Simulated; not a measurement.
# Atoms in NaBF₄

NaBF₄ (space group Cmcm, No. 63); a = 6.610 Å, b = 5.925 Å and c = 6.634 Å. Cell and atoms were relaxed with LDA.

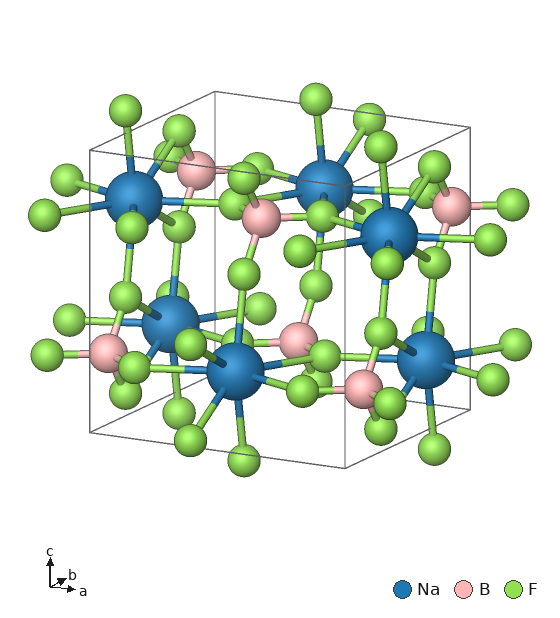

Thin lines mark the conventional cell. Atoms beyond the cell are drawn where they complete the neighbours of those inside.

## Questions

1. How many F atoms surround each Na, and how far away?
2. By how many F atoms is B surrounded, and in which shape?
3. And seen from F: to which atoms is it bound?

## Answers

1. Eight F, 2.23–2.44 Å away.
2. Four F, at the corners of a tetrahedron, 1.39 Å away.
3. To one B and two Na.

Run time: 29 s on 8 threads of Intel Xeon at 2.70GHz, shared host (cell relaxation, LDA, NaBF4, 12 atoms, k-mesh 4×4×4, cutoff 420 eV).
